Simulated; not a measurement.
# Functionals, potentials and the resistivity of NbAs (I4_1md), part 2 of 5

Each step names its level of theory.

So far. Step 4 (Resistivity: LDA at its own relaxed cell): No band crosses the Fermi level on this mesh, so there is nothing to scatter: at this level the crystal is a semimetal or has a gap. Step 5 (Relaxing tightly for phonons (PBEsol, PAW)): The largest force is now 3.0e-5 eV/Å and the largest stress component 8.9e-4 GPa, small enough for phonons.

**6. Electron–phonon run: PBEsol at its own relaxed cell**

Level of this step: DFT PBEsol, scalar-relativistic, plane waves, PAW.

The functional sets the lattice constant, the bands and the force constants.

Input file input.yaml:

```yaml
crystal:
  lattice:
    - [-1.7196570727, 1.7196570727, 5.7970557225]
    - [1.7196570727, -1.7196570727, 5.7970557225]
    - [1.7196570727, 1.7196570727, -5.7970557225]
  atoms:
    - { symbol: Nb, position: [-0.0012576756, -0.0012576756, 0.0] }
    - { symbol: Nb, position: [0.7487423244, 0.2487423244, 0.5] }
    - { symbol: As, position: [0.4172576756, 0.4172576756, 0.0] }
    - { symbol: As, position: [0.1672576756, 0.6672576756, 0.5] }
kpoints:
  mp_grid: { grid: [6, 6, 6] }
hamiltonian:
  xc: pbesol
scf:
  occupations: { method: methfessel_paxton, width: 0.2 }
output:
  eigenvalues: true
phonons:
  method: dfpt
  qmesh: [2, 2, 2]
  temperatures: { t_max: 1000, t_step: 50 }
  qpath:
    path:
      - [[0.0, 0.0, 0.0], [0.0, 0.0, 0.5], [0.25, 0.25, 0.25], [0.0, 0.5, 0.0], [0.0, 0.0, 0.0], [0.5, 0.5, -0.5], [0.27199929, 0.72800071, -0.27199929]]
      - [[-0.27199929, 0.27199929, 0.27199929], [0.0, 0.0, 0.0]]
      - [[0.0, 0.0, 0.5], [-0.04399859, 0.04399859, 0.5]]
      - [[0.5, 0.5, -0.04399859], [0.5, 0.5, -0.5]]
    npoints: 10
  electrical_resistivity:
    mesh: [12, 12, 12]
    temperatures: [20.0, 50.0, 80.0, 100.0, 150.0, 200.0, 273.0, 300.0, 400.0, 500.0, 600.0, 800.0]
  superconductivity: { mesh: [12, 12, 12], eliashberg_equations: false }
  electron_occupations: "off"
```

Launch:

```
$ dft run input.yaml --threads 8 --pin off --max-ram 16384MiB --backend cpu --events-out ev --progress --plain --runs-dir out
```

Numbers of over 12 decimals in the logs are rounded to 6 here.

Log:

```text
[the first part of the log is left out]
  E_hartree    = 2128.296918
  E_xc         = -509.367133
  E_vxc        = -587.677830  (∫ρ·V_xc dr)
  E_paw        = -9623.098871  (= ΣΔE_a)
  E_vpaw       = 242.474328  (= ΣTr[D̂ρ^β])
  E_aug_tail   = 0.000024  (compensation charges beyond the density's cutoff)
  E_ewald      = -6231.721538
  E_core_change = 2.310275  (= ΣΔE_core)
  E_smearing   = 0.000318  (= −TS)
  E_closure    = 0.000000  (closes the sum)
  Σ components = -18619.937135   (vs F -18619.937135, Δ=0.00e0)
--- Band table (eV; the first three rows and the last of 30) ---
  k-point 0: bands = ["-38.5310", "-38.4996", "-19.0445", "-19.0445", "-19.0297", "-19.0250", "-19.0217", "-19.0201", "-19.0143", "-19.0143", "-19.0136", "-19.0107", "-14.7967", "-14.6740", "-14.6740", "-14.5213", "-14.5213", "-14.4575", "3.1310", "5.4592", "10.1991", "13.5755", "14.2142", "14.2142", "14.3434", "14.7305", "15.0586", "15.0586", "17.1442", "17.7389", "18.9577", "19.4809", "19.4809", "20.3118"]
  k-point 1: bands = ["-38.5225", "-38.4956", "-19.0468", "-19.0425", "-19.0275", "-19.0273", "-19.0250", "-19.0238", "-19.0137", "-19.0136", "-19.0093", "-19.0080", "-14.7741", "-14.7264", "-14.7070", "-14.5734", "-14.5579", "-14.4583", "3.7832", "5.6337", "10.6564", "12.4791", "13.1572", "13.5488", "13.7762", "14.8443", "15.4975", "15.6115", "16.7671", "16.7754", "18.6582", "19.0848", "20.1422", "20.2256"]
  k-point 2: bands = ["-38.5043", "-38.4892", "-19.0514", "-19.0447", "-19.0312", "-19.0285", "-19.0232", "-19.0222", "-19.0143", "-19.0140", "-19.0022", "-19.0015", "-14.8309", "-14.8233", "-14.6698", "-14.6589", "-14.6097", "-14.4807", "5.0104", "5.7230", "11.1173", "11.1424", "12.3718", "12.9767", "12.9998", "14.0086", "15.5460", "15.8548", "17.3117", "18.2748", "18.4313", "19.5918", "19.9877", "20.7510"]
  k-point 29: bands = ["-38.5154", "-38.5154", "-19.0464", "-19.0464", "-19.0266", "-19.0266", "-19.0209", "-19.0209", "-19.0129", "-19.0129", "-19.0123", "-19.0123", "-14.6835", "-14.6835", "-14.6297", "-14.6297", "-14.5116", "-14.5116", "4.0844", "4.0844", "12.4306", "12.4306", "13.7710", "13.7710", "13.8697", "13.8697", "15.9167", "15.9167", "17.4264", "17.4264", "18.4450", "18.4450", "19.7331", "19.7331"]
--- Phonons (Γ-DFPT): 6 representative perturbations + reference (Σ response iterations 26) ---
  ASR residual: 1.193e-5 → 0.000e0 eV/Å²; symmetrization residual: 3.286e-7 eV/Å²
  ASR residual per site (eV/Å²): 1.19e-5 1.19e-5 3.27e-6 3.27e-6
  Γ frequencies (cm⁻¹): 0.00 0.00 0.00 148.35 148.35 220.03 246.22 250.31 250.31 263.26 263.26 270.12
--- Phonons (arbitrary-q DFPT): 4 irreducible q on the 2×2×2 mesh ---
  q = [0.0000, 0.0000, 0.0000] (star 1, of the zone-centre solve; hermiticity 4.34e-8, symmetrization 1.74e-13): -0.00 -0.00 0.00 148.35 148.35 220.03 246.22 250.31 250.31 263.26 263.26 270.12
  q = [0.0000, 0.0000, -0.5000] (star 2, 6 solved perturbations on 68 of 216 k-point pairs; hermiticity 3.18e-8, symmetrization 4.86e-13): 124.08 124.08 143.20 143.20 189.86 189.86 223.82 223.82 268.65 268.65 290.13 290.13
  q = [0.0000, -0.5000, 0.0000] (star 4, 12 solved perturbations on 68 of 216 k-point pairs; hermiticity 2.50e-8, symmetrization 3.03e-13): 123.36 150.93 161.71 183.12 202.19 214.71 220.78 238.54 244.80 263.08 273.23 287.39
  q = [-0.5000, -0.5000, -0.5000] (star 1, 6 solved perturbations on 46 of 216 k-point pairs; hermiticity 4.12e-8, symmetrization 7.00e-13): 75.33 75.33 129.65 129.65 140.15 140.15 257.39 257.39 257.51 257.51 273.11 273.11
  sum rule: each row above includes the acoustic sum rule's correction from the zone centre's row sums; it moved no ω² by more than (0.19 cm⁻¹)²
  mesh force constants: q→R imaginary residual 9.28e-18; ASR residual 1.193e-5 → 0.000e0 eV/Å²; symmetrization residual 1.066e-14 eV/Å²
  interpolated dispersion: 94 rows × 12 modes
  density of states and harmonic sums: on the 20×20×26 q-mesh, interpolated from the force constants of a 2×2×2 supercell (no non-analytic term)
  largest difference from the sums on the solved wave vectors: F 7.04e-2 eV, S 1.03e-4 and C_V 3.23e-5 eV/K
  zero-point energy: 0.153044 eV/cell   skipped modes (ω ≤ 0): 3   left out of the sums: 2.40e-5 of the cell's modes: C_V's classical limit lies that fraction below 3 k_B per atom; for a crystal, a wire or a layer, F and S can be off by more, and a phonons.interpolated_qmesh denser along its periods is the remedy for the sampling
Error: electrical resistivity: no band crosses the Fermi level on the mesh, and what is asked for on it is of metals alone: remove phonons.electrical_resistivity and phonons.superconductivity, or, if the crystal is a metal, choose a denser mesh (phonons.electrical_resistivity.mesh and phonons.superconductivity.mesh)
The harmonic force constants that this run solved are whole in <dir>
```

Run time: 2.5 min. Hardware: 8 threads of Arm Neoverse V2, shared host; peak memory 1.3 GiB.

The run ended with an error.

The program's message: “electrical resistivity: no band crosses the Fermi level on the mesh, and what is asked for on it is of metals alone: remove phonons.electrical_resistivity and phonons.superconductivity, or, if the cry …”

No band crosses the Fermi level on this mesh, so there is nothing to scatter: at this level the crystal is a semimetal or has a gap.

**7. Coupling and resistivity: the database cell, unrelaxed**

The base functional is run at the starting cell, unrelaxed, so that the lattice constant is the database's and not the functional's.

This step: DFT PBE, scalar-relativistic, plane waves, PAW.

Input file input.yaml:

```yaml
crystal:
  lattice:
    - [-1.72585, 1.72585, 5.84]
    - [1.72585, -1.72585, 5.84]
    - [1.72585, 1.72585, -5.84]
  atoms:
    - { symbol: Nb, position: [0.0, 0.0, 0.0] }
    - { symbol: Nb, position: [0.75, 0.25, 0.5] }
    - { symbol: As, position: [0.416, 0.416, 0.0] }
    - { symbol: As, position: [0.166, 0.666, 0.5] }
kpoints:
  mp_grid: { grid: [6, 6, 6] }
hamiltonian:
  xc: pbe
scf:
  occupations: { method: methfessel_paxton, width: 0.2 }
output:
  eigenvalues: true
phonons:
  method: dfpt
  qmesh: [2, 2, 2]
  temperatures: { t_max: 1000, t_step: 50 }
  qpath:
    path:
      - [[0.0, 0.0, 0.0], [0.0, 0.0, 0.5], [0.25, 0.25, 0.25], [0.0, 0.5, 0.0], [0.0, 0.0, 0.0], [0.5, 0.5, -0.5], [0.27183335, 0.72816665, -0.27183335]]
      - [[-0.27183335, 0.27183335, 0.27183335], [0.0, 0.0, 0.0]]
      - [[0.0, 0.0, 0.5], [-0.0436667, 0.0436667, 0.5]]
      - [[0.5, 0.5, -0.0436667], [0.5, 0.5, -0.5]]
    npoints: 10
  electrical_resistivity:
    mesh: [12, 12, 12]
    temperatures: [20.0, 50.0, 80.0, 100.0, 150.0, 200.0, 273.0, 300.0, 400.0, 500.0, 600.0, 800.0]
  superconductivity: { mesh: [12, 12, 12], eliashberg_equations: false }
  electron_occupations: "off"
```

Log:

```text
Warning: phonons: the dynamical matrix that this run interpolates holds no multipole term above the dipole-dipole one, and a site of this crystal is no centre of inversion, so its interpolated transverse optical and acoustic branches and sound speeds can stay off near Gamma, and the density of states and the thermodynamics with them. What a run solves at a wave vector of phonons.qpoints, Gamma apart, where the deck admits one, is free of this, and under fd what a larger phonons.supercell samples
[...]
Crystal: 4 atoms, lattice volume = 69.579 Å³
Basis set: ecut = 420 eV, 1371 PW (Γ), exchange–correlation on 96×96×96 points (8 copies of the dense FFT grid, shifted against one another)
Bands: 34, of which v1, the nominal top of the filled ones, is band 28 counted from 1 (27 counted from 0)
Symmetry: 8 space group operations
k-points: 30 of 216 (time reversal used)
[...]
SCF iter   1: F=—  HF=-18819.553288 eV  |F-HF|=—  |Δ(HF+E_count)|=         —  Δρ=7.42e-3  dr2=2.72e-2  ethr=1.77e-3  ⟨swp⟩=5.1  Hψ=3866  notcnv=0
[...]
SCF iter  10: F=-18819.552582 eV  HF=-18819.552582 eV  |F-HF|=0.00e0  |Δ(HF+E_count)|=    0.00e0  S|Δr|=    0.00e0  Δρ=5.42e-8  dr2=2.43e-12  ethr=1.00e-12  ⟨swp⟩=8.0  Hψ=4400  notcnv=0
SCF 1 converged in 10 iterations: F = -18819.552582 eV  dr2 = 2.43e-12
[...]
iter 1 solved again at ethr=2.67e-8 eV; its pass at ethr=3.10e-3 eV (dr2=1.49e-5 eV) is discarded
SCF iter   1: F=—  HF=-18819.552626 eV  |F-HF|=—  |Δ(HF+E_count)|=         —  Δρ=4.16e-7  dr2=1.42e-10  ethr=2.67e-8  ⟨swp⟩=3.3  Hψ=6347  notcnv=0
eigensolver tolerance schedule: the retry pair's looser diagonalisation over-reported the residual by 105063.19 of it (diagonalisation noise at 9.50 of the residual, at the tolerance the schedule requests for it); recorded, not acted on — ethr = c·dr2/N_el stays at c = 1.0e-1
[...]
SCF iter   2: F=—  HF=-18819.552582 eV  |F-HF|=—  |Δ(HF+E_count)|=   4.44e-5  S|Δr|=    0.00e0  Δρ=1.84e-7  dr2=2.80e-11  ethr=1.00e-12  ⟨swp⟩=3.2  Hψ=2682  notcnv=0
[...]
SCF iter   4: F=-18819.552582 eV  HF=-18819.552582 eV  |F-HF|=7.28e-12  |Δ(HF+E_count)|=  3.64e-12  S|Δr|=    0.00e0  Δρ=7.56e-8  dr2=4.92e-12  ethr=1.00e-12  ⟨swp⟩=2.0  Hψ=1953  notcnv=0
SCF 2 converged in 4 iterations: F = -18819.552582 eV  dr2 = 4.92e-12
[...]
k-points: 68 of 216 (irreducible under 2 space group operations, time reversal used)
[...]
SCF iter   7: F=-18819.551456 eV  HF=-18819.551456 eV  |F-HF|=1.46e-11  |Δ(HF+E_count)|=  6.55e-11  Δρ=1.67e-7  dr2=1.96e-11  ethr=1.00e-12  ⟨swp⟩=7.5  Hψ=6799  notcnv=0
SCF 3 converged in 7 iterations: F = -18819.551456 eV  dr2 = 1.96e-11
NSCF: frozen V_eff on 68 k-points
[...]
DFPT response loops at q = (0, 0, 0) (fractional): preconditioner auto → Kerker (q_TF=auto, 2.631 Å⁻¹) (partly filled bands, converged f_vac=0.000); β = 1.00, the filter's whole step (`scf.mixing.beta` (0.50) is not read by the response loops under this deck's `scf.mixing.preconditioner`; to damp them name `kerker` or `kerker_dos`, under which they read `scf.mixing.beta`, and type it under 1.00, their step now; both keys bind the ground state too); Broyden in place of MSR1
[...]
SCF iter   1: F=—  HF=-18819.553288 eV  |F-HF|=—  |Δ(HF+E_count)|=         —  Δρ=7.42e-3  dr2=2.72e-2  ethr=1.77e-3  ⟨swp⟩=5.1  Hψ=3866  notcnv=0
[...]
SCF iter  10: F=-18819.552582 eV  HF=-18819.552582 eV  |F-HF|=0.00e0  |Δ(HF+E_count)|=    0.00e0  S|Δr|=    0.00e0  Δρ=5.43e-8  dr2=2.43e-12  ethr=1.00e-12  ⟨swp⟩=3.0  Hψ=2347  notcnv=0
SCF 4 converged in 10 iterations: F = -18819.552582 eV  dr2 = 2.43e-12
[...]
SCF converged after 10 iterations
Stability not checked: this state was not tested for a lower state beside it, because cold or Methfessel-Paxton smearing, or corrected tetrahedra, fill the levels in a way that the test cannot read (fill_not_monotonic; see scf.lower_state_search)
Free energy (F): -18819.552582 eV
[...]
Internal energy: -18819.552023 eV  (E = F + TS)
E sigma→0 (E₀):  -18819.552442 eV
Entropy (-TS):   -0.000559 eV (-0.140 meV/atom)
Fermi energy:    16.297479 eV
Step filling:    the computed levels leave a gap of 0.0431 eV = 0.2 smearing widths at the electron count; against every level under it full and every level over it empty, smearing changes F+E_penalty+E_count by -1.095 meV and its σ→0 estimate by -0.955 meV
[...]
--- Band table (eV; the first three rows and the last of 30) ---
  k-point 0: bands = [... 24 lower, 14.2740, 14.6323, 14.9213, 14.9213, 17.0259, 17.6011, 18.7140, 19.3132, ... 2 higher]
  k-point 1: bands = [... 24 lower, 13.6874, 14.6637, 15.3635, 15.5119, 16.5958, 16.6503, 18.4466, 18.8889, ... 2 higher]
  k-point 2: bands = [... 24 lower, 12.8934, 13.8524, 15.4246, 15.7576, 17.1824, 18.0723, 18.1873, 19.3720, ... 2 higher]
  k-point 29: bands = [... 24 lower, 13.7927, 13.7927, 15.7887, 15.7887, 17.2992, 17.2992, 18.2181, 18.2181, ... 2 higher]
[...]
ASR residual: 2.324e-5 → 0.000e0 eV/Å²; symmetrization residual: 1.956e-7 eV/Å²
  ASR residual per site (eV/Å²): 2.32e-5 2.32e-5 1.07e-5 1.07e-5
[...]
--- Phonons (arbitrary-q DFPT): 4 irreducible q on the 2×2×2 mesh ---
[...]
interpolated dispersion: 94 rows × 12 modes
[...]
--- Electrical resistivity: potentials and phonons of a 2×2×2 supercell ---
  scattering by harmonic phonons alone, with no dipole-dipole term; scattering by other electrons, impurities, surfaces and spin disorder is left out, and so is spin–orbit coupling
  the resistivity is that of a variational response, whose dependence on the energy is improved iteratively
  at the Fermi level of each mesh (of a tensor a third of its trace):
           mesh   spin    states/(eV spin)  plasma energy (eV)         λ      λ_tr    ħω_log (meV)
       12×12×12                     0.2218              1.1573    0.0637    0.0719          22.046
          6×6×6                     0.3437              1.5612    0.0957    0.1093          22.979
          3×3×3                     0.6434              2.2033    0.1706    0.2250          23.754
  resistivity on the deck's mesh, µΩ·cm:
     T (K)       trace/3  mesh converged            xx            yy            zz    lowest order   relaxation time
     20.00     4.8200e-2              no     5.8014e-2     5.8014e-2     2.8571e-2       1.4708e-1         5.6931e-2
     50.00      1.2733e0              no      1.4904e0      1.4904e0     8.3922e-1        2.0922e0          1.3142e0
     80.00      5.4918e0              no      6.4371e0      6.4372e0      3.6011e0        7.6906e0          5.5343e0
    100.00      9.7339e0              no      1.1419e1      1.1419e1      6.3636e0        1.2802e1          9.7615e0
    150.00      2.2310e1              no      2.6191e1      2.6191e1      1.4547e1        2.7177e1          2.2282e1
    200.00      3.5288e1              no      4.1405e1      4.1405e1      2.3055e1        4.1927e1          3.5207e1
    273.00      5.3680e1              no      6.2851e1      6.2851e1      3.5339e1        6.2937e1          5.3544e1
    300.00      6.0246e1              no      7.0461e1      7.0461e1      3.9815e1        7.0517e1          6.0095e1
    400.00      8.3529e1              no      9.7195e1      9.7195e1      5.6196e1        9.8062e1          8.3351e1
    500.00      1.0532e2              no      1.2174e2      1.2174e2      7.2469e1        1.2571e2          1.0509e2
    600.00      1.2546e2              no      1.4385e2      1.4385e2      8.8686e1        1.5420e2          1.2519e2
    800.00      1.6199e2              no      1.8200e2      1.8200e2      1.2198e2        2.1389e2          1.6149e2
  mean free path at 20 K (of a tensor a third of its trace): 49142 nm by what each carries, 25749 by the Fermi surface alone
[...]
Hall coefficient in a weak field at 80 K (a third of the trace): -2.229e-8 m³/C (as a tensor it moves by 48.4 % between the two finest meshes); by each state's relaxation time: -2.112e-8 m³/C; by a constant relaxation time: -3.160e-8 m³/C
[...]
the resistivity times a path that all electrons share, by the Fermi surface of the deck's mesh alone (a third of the trace): 1.220e-14 Ω·m²
  not converged in the mesh (λ; λ_tr; the resistivity at 20 K by 56.09 %; the resistivity at 50 K by 33.49 %; the resistivity at 80 K by 27.15 %; the resistivity at 100 K by 25.64 %; the resistivity at 150 K by 22.01 %; the resistivity at 200 K by 18.16 %; the resistivity at 273 K by 12.80 %; the resistivity at 300 K by 12.50 %; the resistivity at 400 K by 13.46 %; the resistivity at 500 K by 13.49 %; the resistivity [...]
  vibrations of 8 cells: unjudged by the run; compare a larger repeat
  the changes of the potential over all sites missed a rigid shift's by 0.00 % (the site terms' by 0.04 %)
  between the force constants' wavevectors the phonons are obtained by Fourier interpolation alone: phonons.electron_occupations is off
--- Superconductivity: potentials and phonons of a 2×2×2 supercell ---
  pairing by harmonic phonons, in the closed forms alone; spin fluctuations are left out, and so is spin–orbit coupling
           mesh         λ    ħω_log (meV)  μ* declared at (meV)
       12×12×12    0.0637          22.046               25.829
          6×6×6    0.0957          22.979               26.019
          3×3×3    0.1706          23.754               25.983
  λ by the species' shares of the modes' patterns: Nb 0.0326, As 0.0311
  transition temperature on the deck's mesh (K), isotropic and anisotropic, restricted to the Fermi surface (FSR) and over the full bandwidth (FBW), and the last with the density of states resolved in a narrower window:
        μ*   McMillan   Allen–Dynes      iso. FSR      iso. FBW    aniso. FSR    aniso. FBW  narrow window
      0.08          -             -             -             -             -             -              -
      0.10          -             -             -             -             -             -              -
      0.12          -             -             -             -             -             -              -
      0.13          -             -             -             -             -             -              -
      0.14          -             -             -             -             -             -              -
      0.16          -             -             -             -             -             -              -
      0.20          -             -             -             -             -             -              -
  not judged without the Eliashberg equations: between neighbouring meshes, the two finest first, λ moves by 50.20 % and 78.33 %
  vibrations of 8 cells: unjudged by the run; compare a larger repeat
[...]
```

The job ended after 2.6 min (8 threads; peak memory 1.1 GiB; 20 min of CPU time).

The column dr2 measures how far the density is from self-consistency, as an energy; F and HF (Harris–Foulkes) agree once it is small.

This step gave:

```yaml
gap_by_band_count: 0.04310 eV
volume_per_atom: 17.39 Å³
metallic_on_mesh: no
gap_on_the_k_mesh: 0.04310 eV
direct_gap_on_mesh: 0.04310 eV
vbm_k: 0.1667, -0.3333, 0.3333
cbm_k: 0.1667, -0.3333, 0.3333
zero_point_energy: 0.1513 eV/cell
share_of_imaginary_modes_in_the_plain_interpolation_between_solved_wavevectors: 0
highest_frequency_solved_or_plainly_interpolated: 297.6 cm⁻¹
debye_temperature_second_moment: 394 K
resistivity_at_300_k: 60.25 μΩ cm, mean of the axes
coupling_constant_lambda: 0.0637
density_of_states_at_the_fermi_level: 0.2218 states/eV a spin and cell
log_mean_phonon_energy_omega_log: 22.05 meV
transport_coupling_constant_lambda_tr: 0.07202, 0.07202, 0.07156 (xx, yy, zz)
```

Solved on the 2×2×2 mesh alone; all other wavevectors are interpolated. Phonon branches along the path, in cm⁻¹:

```tsv
point	branch 1	branch 2	branch 3	branch 4	branch 9	branch 10	branch 11	branch 12
Γ	0	0	0	145	249	259	259	274
X	122	122	142	142	261	261	288	288
P	122	122	143	143	261	261	288	288
N	121	149	159	175	247	262	275	287
Γ	0	0	0	145	249	259	259	274
M	72	72	130	130	260	260	268	268
S	120	132	176	176	246	264	274	286
jump to S0	120	132	176	176	246	264	274	286
Γ	0	0	0	145	249	259	259	274
jump to X	122	122	142	142	261	261	288	288
R	123	123	144	144	260	260	288	288
jump to G	123	123	144	144	260	260	288	288
M	72	72	130	130	260	260	268	268
```

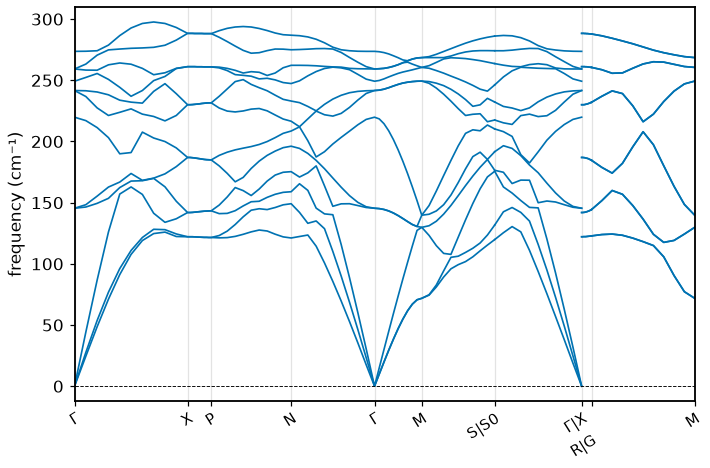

Phonon branches along the path.

The Eliashberg function α²F has structure finer than the step of the table below, so its rows give means over 2 meV, whole bins alone (the curve runs from 0.144 to 36.7 meV). Peaks (meV: height): α²F 23.5: 0.0402, 29.8: 0.0807, 32.1: 0.151, 34.1: 0.102, 36.2: 0.0477; α²F tr 21.8: 0.0396, 29.8: 0.0781, 32.1: 0.174, 34.1: 0.190, 36.2: 0.047.

The Eliashberg function α²F by phonon energy; means over each step:

```tsv
phonon energy (meV)	α²F	α²F tr
2	1.1e-4	1.3e-4
4	9.8e-4	9.3e-4
6	0.00212	0.00166
8	0.00336	0.00253
10	0.00439	0.00373
12	0.00391	0.00349
14	0.00710	0.00731
16	0.0104	0.0122
18	0.0244	0.0298
20	0.0195	0.0240
22	0.0311	0.0326
24	0.0243	0.0262
26	0.0116	0.0148
28	0.0294	0.0384
30	0.0576	0.0575
32	0.0849	0.105
34	0.0486	0.0645
```

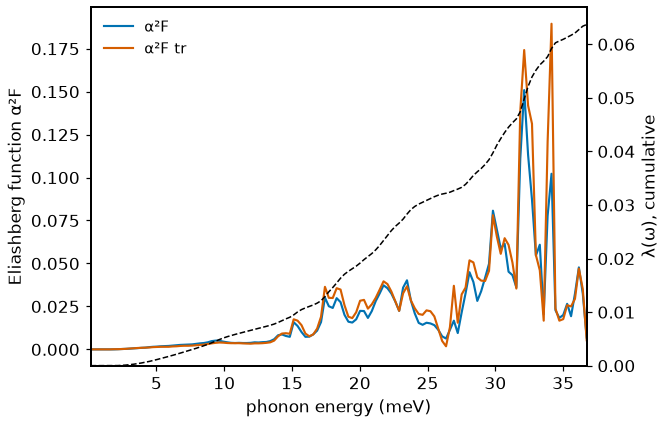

Eliashberg function α²F, plotted against phonon energy. The dashed line is the running λ.

(Part 2 of 5 ends here.)

[Logs are printed without paths, hosts, clocks, repeated set-up lines and the standing remarks that a program may print on its own settings, such as how far it seeks lower states.]

[Hosts, paths, dates, database ids (printed as entryN), source tags and the programs' standing remarks are cut or masked in the printed files.]
